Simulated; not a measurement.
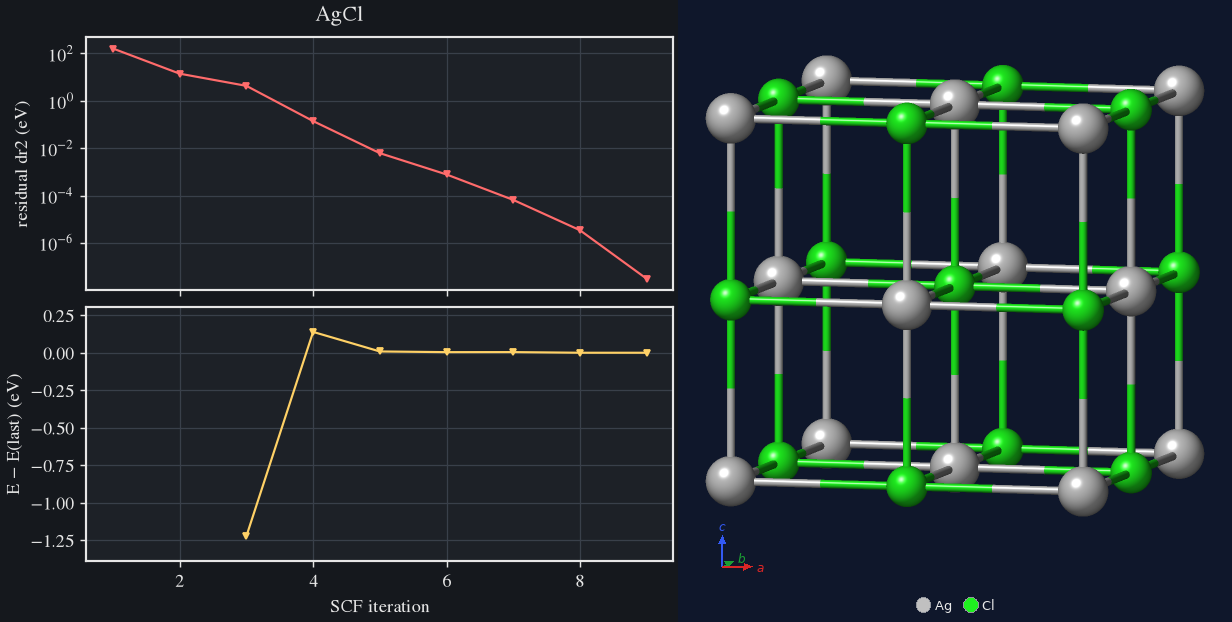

Beside the plot: the structure in its conventional cell.

The plot shows the SCF iterations of a calculation: density residual dr2, Harris–Foulkes energy less its last value. The starting density is a sum of atomic densities corrected by a trained network. The first two energies lie far off the scale and aren't drawn.

AgCl (2 atoms in the cell), run with an electronic-structure code.

```
crystal:
  lattice:
    - [0.0, 2.8336772179, 2.8336772179]
    - [2.8336772179, 0.0, 2.8336772179]
    - [2.8336772179, 2.8336772179, 0.0]
  atoms:
    - { symbol: Ag, position: [0.0, 0.0, 0.0] }
    - { symbol: Cl, position: [0.5, 0.5, 0.5] }
basis:
  ecutwfc: "120 eV"
kpoints:
  mp_grid: { grid: [8, 8, 8] }
hamiltonian:
  xc: pbe
scf:
  occupations: { method: gaussian, width: 0.02 }
  max_iter: 50
output:
  forces: true
  eigenvalues: true
  stress: true
```

Run as:
```bash
dft run input.yaml --threads 1 --pin off --max-ram 2560MiB --backend cpu --events-out ev --progress --plain --runs-dir out
```

How did this run end?

Converged, in 9 iterations. The residual falls at every step.

Is anything amiss with this input?

The input holds a fault (a cutoff far too low). The SCF closed all the same, which doesn't make the results meaningful for the real system.

The run behind this (2 atoms in its input) took 1.7 s of wall time on one thread of Intel Xeon at 2.5 GHz (Skylake/Cascade Lake), with a peak memory of 0.27 GiB. The host was shared, and the program was a development build.
